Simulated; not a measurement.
# Electron bands of Rb₂O₂

Rb₂O₂ (space group Immm, No. 71), a = 4.062 Å, b = 5.811 Å and c = 6.832 Å. The plot shows bands calculated with the LDA functional (a plane-wave cutoff of 420 eV and 8 × 8 × 8 k-points). Dots are the computed points. Zero is the top of the valence band.

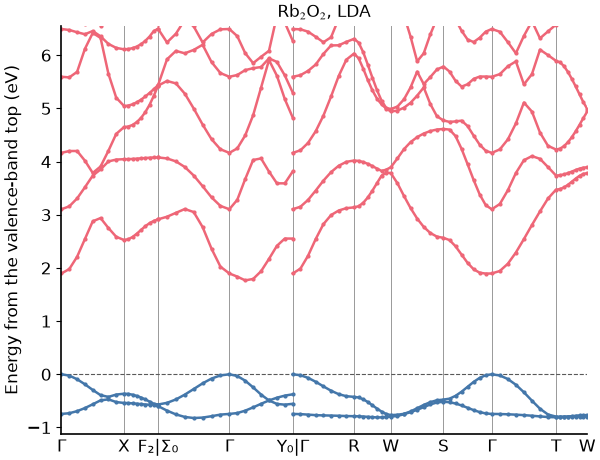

On the lines shown, the highest filled state is at Γ, the lowest empty one between Γ and Y₀ (about 25 % of the way from Γ). The gap between them is 1.77 eV and indirect; the smallest vertical gap is 1.87 eV, between Γ and Y₀ (about 12 % of the way from Γ). The top valence bands (2 of them) reach down to −0.8 eV. LDA as a rule gives too small a gap, so the measured one is probably larger.

What the underlying runs cost (LDA, RbO, 4 atoms, k-mesh 8×8×8, cutoff 420 eV), all on 2 threads of Arm Neoverse V2, shared host:

| run | dense mesh | wall time |
| --- | --- | --- |
| cell relaxation | – | 42 s |
| SCF, dense-mesh levels and bands, from a saved state | 12×12×12 | 13 s |
